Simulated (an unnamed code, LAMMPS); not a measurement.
**Glassy 63SiO2-14B2O3-11Na2O-11CaO (mol %) (111 atoms) in motion**

Wanted: a short trajectory of glassy 63SiO2-14B2O3-11Na2O-11CaO (mol %) (111 atoms) with its pair distributions.

Main program and level: unnamed code; Kohn-Sham DFT, LDA, PAW (set soft_2), plane waves.

## 1. Starting point

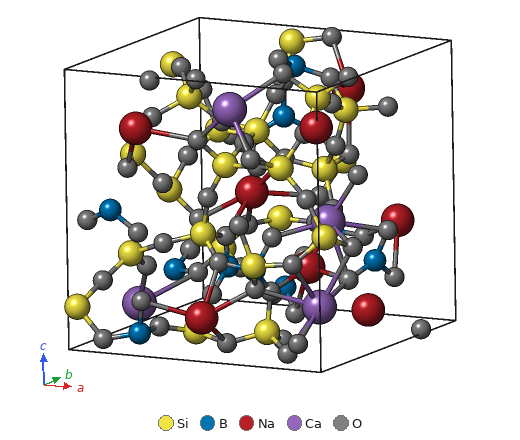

The cell as given, slightly off an axis (silicon yellow, boron blue, sodium red, calcium purple, oxygen grey). Bonds to atoms that aren't drawn are left out. Some periodic images of atoms are drawn too.

The cell holds 111 atoms: 22 Si, 10 B, 8 Na, 4 Ca and 67 O. Its edges and angles: a = 11.089 Å, b = 11.089 Å, c = 11.089 Å, α = 90.0°, β = 90.0°, γ = 90.0°. 111 atoms (22 Si, 10 B, 8 Na, 4 Ca, 67 O) placed at random at 2.33 g/cm³, melted at 3000 K for 20 ps at fixed volume with the Buckingham and Coulomb pair potential of Guillot and Sator (Geochim. Cosmochim. Acta 71, 1249 (2007)) with the boron terms of Wang et al. (J. Non-Cryst. Solids 498, 294 (2018)). Quenched from 3000 K to 300 K at 100 K/ps and fixed volume, held 10 ps at zero pressure.

Limits known from the start: The quench rate of 100 K/ps is orders of magnitude faster than experiment, which tends to freeze in extra defects. The starting topology of bonds comes from the classical model, and needn't be the one that DFT or experiment would give. Only the Γ point is sampled, in a cell whose shortest periodic width is 11 Å.

## 2. Making the structure

A classical potential makes the cell.

This step: classical MD, Buckingham and Coulomb pair potential of Guillot and Sator (Geochim. Cosmochim. Acta 71, 1249 (2007)) with the boron terms of Wang et al. (J. Non-Cryst. Solids 498, 294 (2018)) (LAMMPS 22 Jul 2025 - Update 4).

Contents of in.lmp:

```
# melt-quench of Si22B10Na8Ca4O67
units metal
atom_style charge
boundary p p p
region box block 0 11.5178 0 11.5178 0 11.5178
create_box 5 box
mass 1 28.0850   # Si
mass 2 10.8100   # B
mass 3 22.9898   # Na
mass 4 40.0780   # Ca
mass 5 15.9990   # O
create_atoms 1 random 22 97816 NULL overlap 1.5 maxtry 2000
create_atoms 2 random 10 97823 NULL overlap 1.5 maxtry 2000
create_atoms 3 random 8 97830 NULL overlap 1.5 maxtry 2000
create_atoms 4 random 4 97837 NULL overlap 1.5 maxtry 2000
create_atoms 5 random 67 97844 NULL overlap 1.5 maxtry 2000
pair_style buck/coul/long 9.0
pair_coeff * * 0.0 1.0 0.0
pair_coeff 1 5 50306.10 0.161 46.2978   # Si-O
pair_coeff 2 5 206941.81 0.124 35.0018   # B-O
pair_coeff 3 5 120303.80 0.17 0   # Na-O
pair_coeff 4 5 155667.70 0.178 42.2597   # Ca-O
pair_coeff 5 5 9022.79 0.265 85.0921   # O-O
pair_coeff 2 2 484.40 0.35 0.0   # B-B
pair_coeff 1 2 337.70 0.29 0.0   # Si-B
set type 1 charge 1.89
set type 2 charge 1.4175
set type 3 charge 0.4725
set type 4 charge 0.945
set type 5 charge -0.945
kspace_style pppm 1.0e-4
neigh_modify delay 0 every 1 check yes
thermo_style custom step time temp pe press density
thermo_modify norm yes
# [... 17 lines left out ...]
fix md all nvt temp 3000 300 0.1
run 27000 post no
unfix md
thermo 3333
fix md all npt temp 300 300 0.1 iso 0 0 1
run 10000 post no
unfix md
write_dump all custom glass.dump id type xs ys zs modify sort id
```

Run with:

```
$ lmp -in in.lmp -log none -nocite
```

Numbers of over 12 decimals in the logs are rounded to 6 here.

The log of the run:

```text
LAMMPS (22 Jul 2025 - Update 4)
Created orthogonal box = (0 0 0) to (11.5178 11.5178 11.5178)
Created 22 atoms
Created 10 atoms
Created 8 atoms
Created 4 atoms
Created 67 atoms
PPPM initialization ...
  G vector (1/distance) = 0.33002151
  grid = 10 10 10
  estimated relative force accuracy = 5.5309723e-05
   Step          Time           Temp          PotEng         Press         Density
         0   0              0              4.1614738      1498562.9      2.3280214
       100   0.1            0             -10.25449      -14656.522      2.3280214
       113   0.113          0             -10.276502     -14108.925      2.3280214
[... 19 lines left out ...]
[... 2 lines left out ...]
   Step          Time           Temp          PotEng         Press         Density
[... 12 lines left out ...]
   Step          Time           Temp          PotEng         Press         Density
[... 1 line left out ...]
     49995   49.995         329.35662     -10.466476      3490.8173      2.5409815
     53328   53.328         342.01423     -10.465558      1146.7177      2.556359
     56661   56.661         289.77401     -10.467434      7033.6338      2.6182202
     58000   58             330.85287     -10.467321     -3781.9495      2.6085683
```

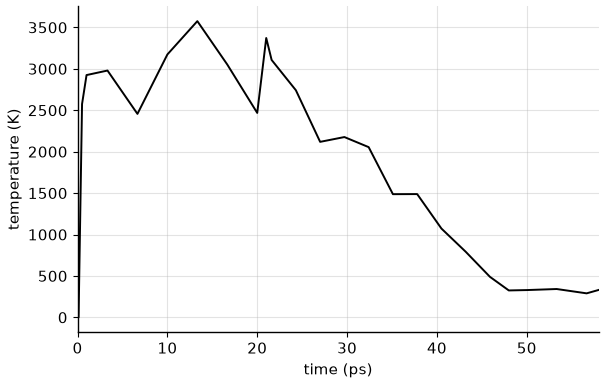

Temperature against time.

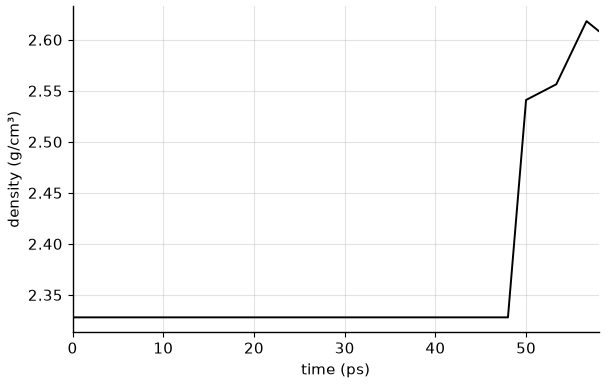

Density, plotted against time.

## 3. Single point at the start

The forces at the start show how far the geometry lies from a minimum of this functional.

Contents of input.yaml:

```yaml
crystal:
  lattice:
    - [11.08914, 0.0, 0.0]
    - [0.0, 11.08914, 0.0]
    - [0.0, 0.0, 11.08914]
  atoms:
    - { symbol: Si, position: [0.23045, 0.48971, 0.83232] }
    - { symbol: Si, position: [0.7712, 0.15119, 0.6825] }
    - { symbol: Si, position: [0.32912, 0.96176, 0.31818] }
    - { symbol: Si, position: [0.18069, 0.7897, 0.65443] }
    - { symbol: Si, position: [0.42371, 0.89542, 0.96798] }
    - { symbol: Si, position: [0.94708, 0.13932, 0.45219] }
    - { symbol: Si, position: [0.61814, 0.89996, 0.55858] }
    - { symbol: Si, position: [0.71416, 0.04533, 0.34819] }
    - { symbol: Si, position: [0.38029, 0.29643, 0.39021] }
    - { symbol: Si, position: [0.24626, 0.69378, 0.25435] }
    - { symbol: Si, position: [0.47142, 0.53524, 0.72049] }
    - { symbol: Si, position: [0.02523, 0.02036, 0.15139] }
    - { symbol: Si, position: [0.07639, 0.35477, 0.63819] }
    - { symbol: Si, position: [0.10685, 0.26991, 0.30245] }
    - { symbol: Si, position: [0.80837, 0.56802, 0.81659] }
    - { symbol: Si, position: [0.05363, 0.70118, 0.89301] }
    - { symbol: Si, position: [0.84626, 0.29445, 0.91336] }
    - { symbol: Si, position: [0.34104, 0.30714, 0.03674] }
    - { symbol: Si, position: [0.60863, 0.3337, 0.05083] }
    - { symbol: Si, position: [0.49623, 0.25338, 0.65208] }
    - { symbol: Si, position: [0.10072, 0.57197, 0.47458] }
    - { symbol: Si, position: [0.67692, 0.64996, 0.57952] }
    - { symbol: B, position: [0.59504, 0.59237, 0.9509] }
    - { symbol: B, position: [0.24792, 0.06327, 0.06729] }
    - { symbol: B, position: [0.01905, 0.75586, 0.14807] }
    - { symbol: B, position: [0.37494, 0.48602, 0.23751] }
    - { symbol: B, position: [0.9162, 0.56672, 0.28792] }
    - { symbol: B, position: [0.16885, 0.00901, 0.51043] }
    - { symbol: B, position: [0.41366, 0.8451, 0.70997] }
    - { symbol: B, position: [0.47102, 0.72751, 0.12793] }
    - { symbol: B, position: [0.56388, 0.86174, 0.31742] }
    - { symbol: B, position: [0.60516, 0.25479, 0.28582] }
    - { symbol: Na, position: [0.67681, 0.83497, 0.8338] }
    - { symbol: Na, position: [0.66018, 0.5521, 0.24617] }
    - { symbol: Na, position: [0.21207, 0.12479, 0.78378] }
    - { symbol: Na, position: [0.74886, 0.82217, 0.05051] }
    - { symbol: Na, position: [0.48307, 0.0858, 0.13701] }
    - { symbol: Na, position: [0.97486, 0.0396, 0.86418] }
    - { symbol: Na, position: [0.87722, 0.81101, 0.38272] }
    - { symbol: Na, position: [0.38438, 0.65365, 0.47296] }
    - { symbol: Ca, position: [0.01099, 0.5059, 0.07315] }
    - { symbol: Ca, position: [0.59501, 0.10925, 0.88541] }
    - { symbol: Ca, position: [0.86627, 0.2449, 0.17689] }
    - { symbol: Ca, position: [0.81944, 0.40581, 0.44926] }
    - { symbol: O, position: [0.83912, 0.20377, 0.80083] }
    - { symbol: O, position: [0.72825, 0.26073, 0.99652] }
    - { symbol: O, position: [0.94229, 0.40155, 0.62588] }
    - { symbol: O, position: [0.4797, 0.22526, 0.30857] }
    - { symbol: O, position: [0.30855, 0.39284, 0.91735] }
    - { symbol: O, position: [0.05659, 0.0458, 0.45886] }
    - { symbol: O, position: [0.51989, 0.59363, 0.84402] }
    - { symbol: O, position: [0.43164, 0.17221, 0.75152] }
    - { symbol: O, position: [0.39039, 0.44619, 0.35507] }
    - { symbol: O, position: [0.14516, 0.44183, 0.52432] }
    - { symbol: O, position: [0.9889, 0.26899, 0.39655] }
    - { symbol: O, position: [0.32528, 0.78278, 0.6467] }
    - { symbol: O, position: [0.65876, 0.28885, 0.40077] }
    - { symbol: O, position: [0.12466, 0.40976, 0.76439] }
    - { symbol: O, position: [0.87026, 0.15496, 0.57724] }
    - { symbol: O, position: [0.56552, 0.81876, 0.44352] }
    - { symbol: O, position: [0.01447, 0.87923, 0.19648] }
    - { symbol: O, position: [0.56393, 0.92826, 0.99012] }
    - { symbol: O, position: [0.67081, 0.02322, 0.49253] }
    - { symbol: O, position: [0.25562, 0.19622, 0.06722] }
    - { symbol: O, position: [0.93702, 0.64178, 0.82431] }
    - { symbol: O, position: [0.732, 0.60579, 0.4492] }
    - { symbol: O, position: [0.82595, 0.43393, 0.86594] }
    - { symbol: O, position: [0.27892, 0.02381, 0.19168] }
    - { symbol: O, position: [0.09987, 0.3987, 0.23493] }
    - { symbol: O, position: [0.05909, 0.1487, 0.22466] }
    - { symbol: O, position: [0.27793, 0.81832, 0.31819] }
    - { symbol: O, position: [0.19046, 0.62111, 0.36779] }
    - { symbol: O, position: [0.47524, 0.95614, 0.31631] }
    - { symbol: O, position: [0.85332, 0.0754, 0.35877] }
    - { symbol: O, position: [0.11892, 0.67964, 0.57635] }
    - { symbol: O, position: [0.61828, 0.34722, 0.19323] }
    - { symbol: O, position: [0.96241, 0.30472, 0.99527] }
    - { symbol: O, position: [0.93881, 0.66625, 0.21249] }
    [... 27 atom lines left out ...]
    - { symbol: O, position: [0.70003, 0.79088, 0.60783] }
    - { symbol: O, position: [0.6673, 0.14297, 0.24414] }
    - { symbol: O, position: [0.27077, 0.02024, 0.43617] }
    - { symbol: O, position: [0.72588, 0.01465, 0.73438] }
    - { symbol: O, position: [0.33184, 0.0109, 0.98542] }
    - { symbol: O, position: [0.54629, 0.65991, 0.05207] }
kpoints:
  mp_grid: { grid: [1, 1, 1] }
hamiltonian:
  xc: lda
scf:
  occupations: { method: gaussian, width: 0.025 }
output:
  forces: true
```

Run with:

```
$ dft run input.yaml --threads 4 --pin off --max-ram 8192MiB --backend cpu --events-out ev --progress --plain --runs-dir out
```

The log of the run:

```text
Engine: dft, aarch64-unknown-linux-gnu
Pseudopotentials: kind: paw
Pseudopotential: Si, paw, valence charge 4, recommended cutoff 420 eV (normal), Si.paw
Pseudopotential: B, paw, valence charge 3, recommended cutoff 420 eV (normal), B.paw
Pseudopotential: Na, paw, valence charge 9, recommended cutoff 420 eV (normal), Na.paw
Pseudopotential: Ca, paw, valence charge 10, recommended cutoff 420 eV (normal), Ca.paw
Pseudopotential: O, paw, valence charge 6, recommended cutoff 420 eV (normal), O.paw
Functional definition: SPW92
  exchange = slater_x
  correlation = pw_c
Crystal: 111 atoms, lattice volume = 1363.621 Å³
Basis set: ecut = 420 eV, 26745 PW (Γ)
Bands: 427, of which v1, the nominal top of the filled ones, is band 316 counted from 1 (315 counted from 0)
Symmetry: 1 space group operations
Space group: P1 (ITA 1), of the structure as read, at distance tolerance 1.1e-4 Å
k-points: 1
Non-local potential: Si, projectors of the file, l = 0: 2, l = 1: 2, l = 2: 2
Non-local potential: B, projectors of the file, l = 0: 2, l = 1: 2, l = 2: 1
Non-local potential: Na, projectors of the file, l = 0: 3, l = 1: 2, l = 2: 1
Non-local potential: Ca, projectors of the file, l = 0: 3, l = 1: 2, l = 2: 2
Non-local potential: O, projectors of the file, l = 0: 2, l = 1: 2, l = 2: 1
PAW form: soft (Blöchl's): semilocal exchange-correlation on the pseudo side does not see the compensation charge
PAW frozen core: Si, regenerated for the run's functional, and the local potential with it (the file was generated under x = pbe(κ = 0.804, μ = 0.219515), c = pbe(β = 0.066725))
PAW frozen core: B, regenerated for the run's functional, and the local potential with it (the file was generated under x = pbe(κ = 0.804, μ = 0.219515), c = pbe(β = 0.066725))
PAW frozen core: Na, regenerated for the run's functional, and the local potential with it (the file was generated under x = pbe(κ = 0.804, μ = 0.219515), c = pbe(β = 0.066725))
PAW frozen core: Ca, regenerated for the run's functional, and the local potential with it (the file was generated under x = pbe(κ = 0.804, μ = 0.219515), c = pbe(β = 0.066725))
PAW frozen core: O, regenerated for the run's functional, and the local potential with it (the file was generated under x = pbe(κ = 0.804, μ = 0.219515), c = pbe(β = 0.066725))
PAW one-centre angular grid: Si, 110 points (default); XC on 64 Gauss nodes
PAW one-centre angular grid: B, 110 points (default); XC on 64 Gauss nodes
PAW one-centre angular grid: Na, 110 points (default); XC on 64 Gauss nodes
PAW one-centre angular grid: Ca, 110 points (default); XC on 64 Gauss nodes
PAW one-centre angular grid: O, 110 points (default); XC on 64 Gauss nodes
Initial density: superposition of atomic densities (neutral atoms: chi_scale 0, normalization atom), corrected by the library's trained network
Initial wavefunctions: pseudopotential atomic-orbital guess
Functional: x = slater, c = lda
SCF iter   1: F=—  HF=-71027.333825 eV  |F-HF|=—  |Δ(HF+E_count)|=         —  Δρ=1.35e-2  dr2=2.32e0  ethr=1.77e-3  ⟨swp⟩=7.0  Hψ=2065  notcnv=0  defer=83
preconditioner: auto → Resta (q_TF=auto, 2.400 Å⁻¹)  ε∞=3.2  [insulator: Δε(μ)=2.330 eV  Ē_g=16.710 eV  σ=0.025 eV  W_gap=1.00  n_scr=304 (ndim 8)  ℏωp=24.8 eV  f_vac=0.128  D(μ)=0.00/eV (n_scr^D=0)  ε∞_Penn≈3.2]
SCF iter   2: F=—  HF=-71026.650126 eV  |F-HF|=—  |Δ(HF+E_count)|=   6.84e-1  Δρ=3.84e-3  dr2=1.19e-1  ethr=3.68e-4  ⟨swp⟩=2.0  Hψ=697  notcnv=0  defer=106
SCF iter   3: F=—  HF=-71026.618762 eV  |F-HF|=—  |Δ(HF+E_count)|=   3.14e-2  Δρ=1.77e-3  dr2=4.02e-2  ethr=1.88e-5  ⟨swp⟩=2.0  Hψ=535  notcnv=0  defer=45
automatic band count: iteration 3 solves 366 bands in place of 427: the levels show a gap, and the empty bands left out lie too high to hold charge; the band table lists the bands solved (type scf.n_extra_bands for more)
SCF iter   4: F=—  HF=-71026.607882 eV  |F-HF|=—  |Δ(HF+E_count)|=   1.09e-2  Δρ=8.94e-4  dr2=1.02e-2  ethr=6.36e-6  ⟨swp⟩=2.0  Hψ=535  notcnv=0  defer=45
SCF iter   5: F=—  HF=-71026.605602 eV  |F-HF|=—  |Δ(HF+E_count)|=   2.28e-3  Δρ=2.17e-4  dr2=7.54e-4  ethr=1.62e-6  ⟨swp⟩=2.0  Hψ=537  notcnv=0  defer=45
SCF iter   6: F=—  HF=-71026.605546 eV  |F-HF|=—  |Δ(HF+E_count)|=   5.55e-5  Δρ=1.01e-4  dr2=1.39e-4  ethr=1.19e-7  ⟨swp⟩=2.0  Hψ=530  notcnv=0  defer=45
SCF iter   7: F=—  HF=-71026.605546 eV  |F-HF|=—  |Δ(HF+E_count)|=   1.89e-7  Δρ=4.45e-5  dr2=2.52e-5  ethr=2.20e-8  ⟨swp⟩=2.0  Hψ=537  notcnv=0  defer=45
SCF iter   8: F=—  HF=-71026.603056 eV  |F-HF|=—  |Δ(HF+E_count)|=   2.49e-3  Δρ=1.23e-5  dr2=2.48e-6  ethr=3.99e-9  ⟨swp⟩=2.0  Hψ=638  notcnv=0  defer=45
SCF iter   9: F=—  HF=-71026.603057 eV  |F-HF|=—  |Δ(HF+E_count)|=   6.09e-7  Δρ=7.61e-6  dr2=7.32e-7  ethr=3.93e-10  ⟨swp⟩=2.0  Hψ=610  notcnv=0  defer=45
SCF iter  10: F=-71026.603057 eV  HF=-71026.603057 eV  |F-HF|=7.45e-9  |Δ(HF+E_count)|=   1.23e-8  Δρ=2.14e-6  dr2=8.75e-8  ethr=1.58e-11  ⟨swp⟩=3.0  Hψ=1238  notcnv=0
SCF 1 converged in 10 iterations: F = -71026.603057 eV  dr2 = 8.75e-8
  greatest PAW one-centre occupation: 0.999 electrons in one spin orbital (limit 2), on the Na atom at site 36 (counted from 0), in its partial waves of l = 0
SCF converged after 10 iterations
Free energy (F): -71026.603057 eV
Harris-Foulkes:  -71026.603057 eV  (|F-HF|=7.45e-9)
Internal energy: -71026.603057 eV  (E = F + TS)
E sigma→0 (E₀):  -71026.603057 eV
Fermi energy:    6.003561 eV
--- Per-component energies (eV) ---
  E_band       = -4264.542001
  E_kinetic    = 15362.022392
  E_local      = -46676.217039  (includes V_loc(G=0)·N_el)
  E_nonlocal   = 5214.997650
  E_hartree    = 16904.048475
  E_xc         = -7240.130458
  E_vxc        = -8759.137797  (∫ρ·V_xc dr)
  E_paw        = -26559.207625  (= ΣΔE_a)
  E_vpaw       = -3214.467409  (= ΣTr[D̂ρ^β])
  E_aug_tail   = 0.173966  (compensation charges beyond the density's cutoff)
  E_ewald      = -28043.357559
  E_core_change = 11.067142  (= ΣΔE_core)
  E_smearing   = -0.000000  (= −TS)
  E_closure    = -0.000000  (closes the sum)
  Σ components = -71026.603057   (vs F -71026.603057, Δ=0.00e0)
--- Forces (eV/Å), atoms counted from 1 ---
  atom   1  Si    -0.54979155    -2.53931973    -0.70661469
  atom   2  Si    -2.85687339    -2.03223845    -0.62286866
  atom   3  Si    -0.19470094    -1.12762187    -3.01244151
  atom   4  Si    -1.60001880    -0.67611776     0.20588300
  atom   5  Si    -0.73787772    -0.40536239     2.01669039
  atom   6  Si     0.12766921    -0.35899381     2.03626986
  atom   7  Si    -1.74942132     0.43974863    -1.99396314
  atom   8  Si    -2.71252323    -0.26729659    -0.22690125
  atom   9  Si     0.80089540    -0.37463060    -0.71935578
  atom  10  Si    -1.62783975     0.31149819     0.64134092
  atom  11  Si     0.99446134    -1.32849919     2.20783660
  atom  12  Si    -2.11394139     0.02338751    -2.44247518
  atom  13  Si     0.29995729    -0.09752164    -2.14325620
  atom  14  Si     1.65132583     1.94090457    -1.37780033
[...]
atom 110  O      1.39699778    -0.34317376    -1.78670523
  atom 111  O      0.07080871     0.77953785     0.53246824
  max |Σ_I F_I| component: 2.52e-4 eV/Å
```

Wall time 16 s (4 threads of Arm Neoverse V1, shared host); peak memory 1.9 GiB; 58 s of CPU time.

Read from the output:

```yaml
free_energy: -71026.6031 eV
free_energy_per_atom: -639.8793 eV/atom
scf_cycles: 10
r_m_s_force_component: 1.055 eV/Å
longest_force: 3.946 eV/Å
fermi_energy: 6.004 eV
```

The r.m.s. force component of 1.1 eV/Å sets the starting point.

Length of the force by element:

```csv
element,coordination,atoms,mean length of the force (eV/Å),spread,least,most
B,all,10,2.29,0.674,1.19,3.95
Ca,all,4,1.46,0.504,0.672,2.00
Na,all,8,0.840,0.395,0.237,1.39
O,all,67,1.33,0.668,0.191,3.18
Si,all,22,2.47,0.811,0.466,3.89
```

[end of part 1 of 3]

[Logs are printed without paths, hosts, clocks, repeated set-up lines and the standing remarks that a program may print on its own settings, such as how far it seeks lower states.]

[Hosts, paths, dates, database ids (printed as entryN), source tags and the programs' standing remarks are cut or masked in the printed files.]
